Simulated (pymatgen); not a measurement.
# What a change of the lattice constants does to the lines of Na₃Fe₂P₃O₁₂

Na₃Fe₂P₃O₁₂ in the trigonal space group R3̄, with a = 8.845 Å and c = 22.550 Å (computed by DFT). Kinematic patterns for X-rays of 1.39222 Å, computed for this cell and for copies with all axes scaled by −2.0 % and −1.0 %.

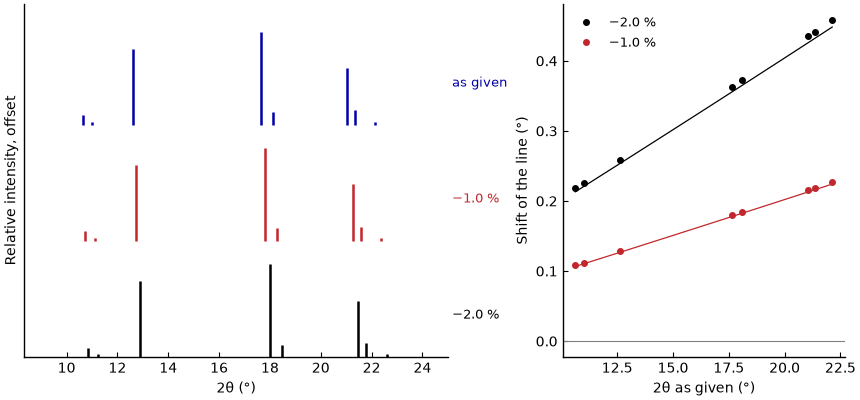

When every axis shrinks by 2.0 %, (003) at 10.63° moves by 0.22° and (202) at 22.13° by 0.46°. Differentiating Bragg's law gives Δ(2θ) = −2 tan θ · Δd/d (the curves on the right), so the same strain shifts lines at high angles most. That's why lattice constants are best taken from them. The run says nothing on whether this crystal structure is the stable one.

What the underlying runs cost (pymatgen, X-ray powder pattern, Na3Fe2P3O12): 3 runs, 2.7 to 2.8 s each, on 1 thread of Arm Neoverse N1, shared host.
